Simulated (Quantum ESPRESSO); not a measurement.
# Phonons of SrO

SrO (space group Fm3̄m, No. 225); a = 5.061 Å. The phonons were computed with LDA in Quantum ESPRESSO by linear response on a 4 × 4 × 4 mesh of wavevectors (a plane-wave cutoff of 1252 eV and 8 × 8 × 8 k-points), at the computed lattice constants. The density of states beside it is slightly smoothed.

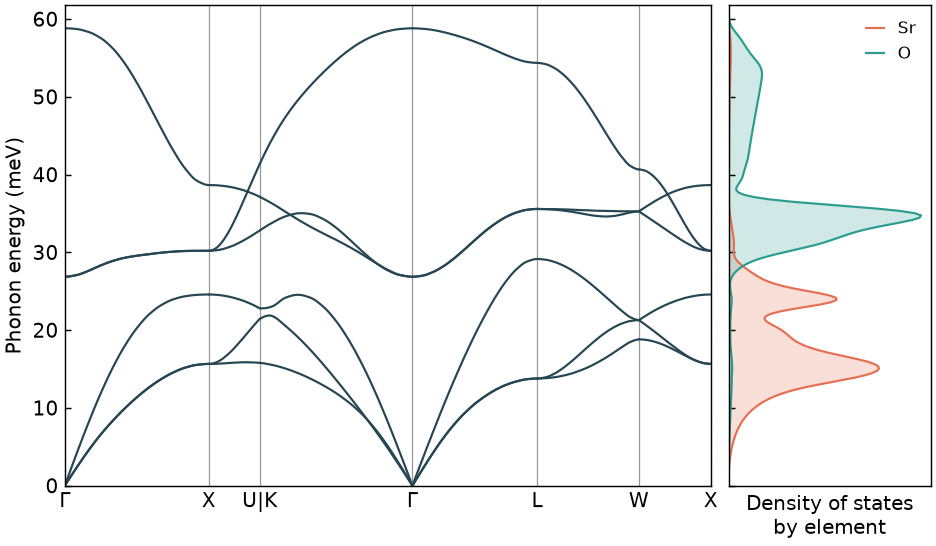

## Read from the plot

1. How many atoms does the primitive cell hold, judging by the number of branches?
2. Which of the acoustic branches coincide along a line from Γ?
3. What do the slopes of the acoustic branches at Γ tell?
4. What is the highest frequency on the path, in meV and in THz?

## Answers

1. Two: there are 6 branches, three for each atom.
2. Along Γ–X, for example, the two lowest branches coincide: they are the transverse acoustic pair, which reaches 15.7 meV at X.
3. The slopes of the acoustic branches next to Γ give speeds of sound towards X of 3.5 km/s for the two transverse waves and 6.2 km/s for the longitudinal one.
4. 58.8 meV, which is 14.22 THz.

In the lowest 30 % of the frequency range Sr has 97 % of the density of states, in the highest quarter O has 95 %.

Wall times in the study that this comes from, which may hold more runs than are used here (LDA, SrO, 2 atoms, k-mesh 8×8×8, cutoff 92 Ry), on shared hosts:

| program | run | q-mesh | hardware | wall time |
| --- | --- | --- | --- | --- |
| Quantum ESPRESSO's pw.x | SCF | – | 4 MPI ranks of Arm Neoverse V1 | 8.6 s |
| Quantum ESPRESSO's ph.x | phonons by linear response | 4×4×4 | 4 MPI ranks of Arm Neoverse V1 | 50 min |
| Quantum ESPRESSO's matdyn.x | phonon dispersion | 4×4×4 | 1 thread of Arm Neoverse V1 | 0.49 s |

Each time is that of one step. Some steps read the files of earlier runs, which need not all be listed here.

[This study's Quantum ESPRESSO runs used version 7.5.]
